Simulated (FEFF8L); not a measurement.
# EXAFS of TiNi at the Ni K edge

TiNi in the cubic space group Pm3̄m, with a = 3.015 Å. The EXAFS of the Ni atoms was computed with FEFF from the structure: scattering paths within 5.4 Å, amplitude factor 1. Left: the oscillations, weighted by k². Right: the size of their Fourier transform over k from 3 to 14.5 1/Å. Ticks at the foot mark the neighbours' distances.

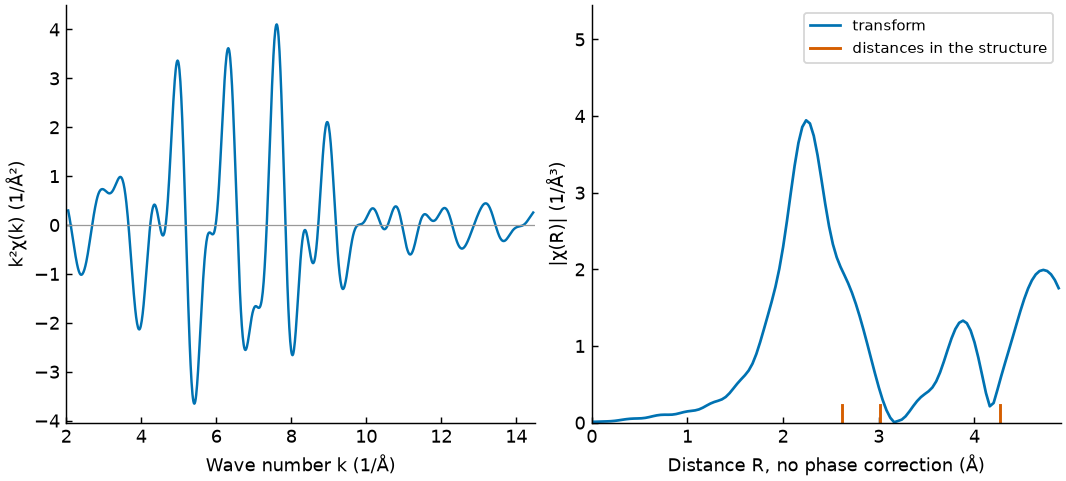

The nearest neighbours are eight Ti at 2.61 Å, six Ni at 3.02 Å and 12 Ni at 4.26 Å. The transform's peaks needn't stand at these distances: no phase correction is made, shells interfere, scattering over several neighbours adds peaks of its own, and a heavy neighbour alone can give two peaks. The damping is that of 300 K in a Debye model with an assumed Debye temperature of 400 K. As all pairs share one Debye temperature, stiff bonds come out too soft and soft ones too stiff.

The run (FEFF8L, EXAFS paths, TiNi, core hole full) took 14 s on 1 thread of Arm Neoverse N1, shared host.
